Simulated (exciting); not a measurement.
Consider Y2CN2O2, space group P-3m1.

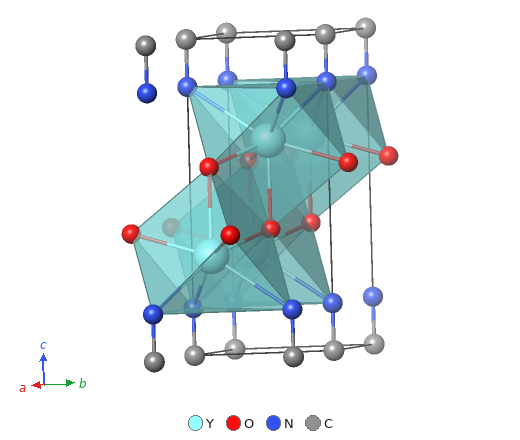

The structure (yttrium teal, oxygen red, nitrogen blue, carbon grey). 2×1×1 cells are drawn. Some periodic images of atoms are drawn too.

```xyz
7
Lattice="3.6990 0.0000 0.0000 -1.8495 3.2034 0.0000 0.0000 0.0000 8.1689" Properties=species:S:1:pos:R:3 pbc="T T T"
Y     1.8495    1.0678    2.6343
Y     0.0000    2.1356    5.5346
O     1.8495    1.0678    4.9286
O     0.0000    2.1356    3.2403
N     0.0000    0.0000    6.9423
N     0.0000    0.0000    1.2266
C     0.0000    0.0000    0.0000
```

Absorber: atom 5, with 1 C at 1.23 Å (terminal, site symmetry 3m). Method: exciting, all-electron LAPW+lo, LDA, exchange and screened direct term (singlet BSE), 4×4×2 shifted k points, 44 conduction bands, |G+q| up to 3 bohr⁻¹, full RPA screening with nempty = 73, Lorentzian half width 0.45 eV.

**Question.** Predict the N K near-edge structure at this level.

Bound core exciton? Yes on this mesh: the first bright state (over 5 % of the brightest) lies at -1.33 eV from the Kohn–Sham onset and at -1.56 eV from the lowest bare transition of its own mesh; weaker or dark states reach down to -1.42 eV. Maxima (height): -1.3 eV (1.00), 0.7 eV (0.32), 3.9 eV (0.40) and 6.0 eV (0.34).

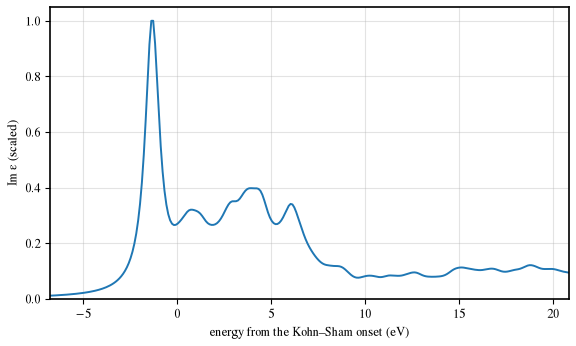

Energy from the Kohn–Sham onset, core level to the lowest empty state found on the meshes used; Im ε in relative units.

A mesh of 32 points doesn't converge binding energies, and fine structure above the first lines is partly noise of the mesh. The kernel cutoff is low for a compact core orbital, so the effect of exchange is a lower bound. The zero comes from the unshifted 5×5×2 ground-state mesh; it is exact only where the band minimum lies on that mesh. The Kohn–Sham onset, 375 eV, is no photon energy: the scale needs a rigid shift. No quasiparticle correction widens the gap or stretches the bands. Vibrations and energy-dependent lifetimes are left out. The structure is a Materials Project entry, computed there, and may be a hypothetical form.

Wall times in the study that this comes from, which may hold more runs than are used here (exciting, LDA, LAPW, Y2CN2O2, 7 atoms), all on 4 MPI ranks of Arm Neoverse V1, shared host:

| run | k-mesh | empty bands | runs | wall time |
| --- | --- | --- | --- | --- |
| SCF | 5×5×2 | – | 2 | 11 to 13 min each |
| core-level BSE | 4×4×2 | 44 | 1 | 24 min |

Each time is that of one step. Some steps read the files of earlier runs, which need not all be listed here.

[Banner, clock and machine lines of the logs are left out without a mark of their own.]

[Logs are printed without paths, hosts, clocks, repeated set-up lines and the standing remarks that a program may print on its own settings, such as how far it seeks lower states.]

[Hosts, paths, dates, database ids (printed as entryN), source tags and the programs' standing remarks are cut or masked in the printed files.]
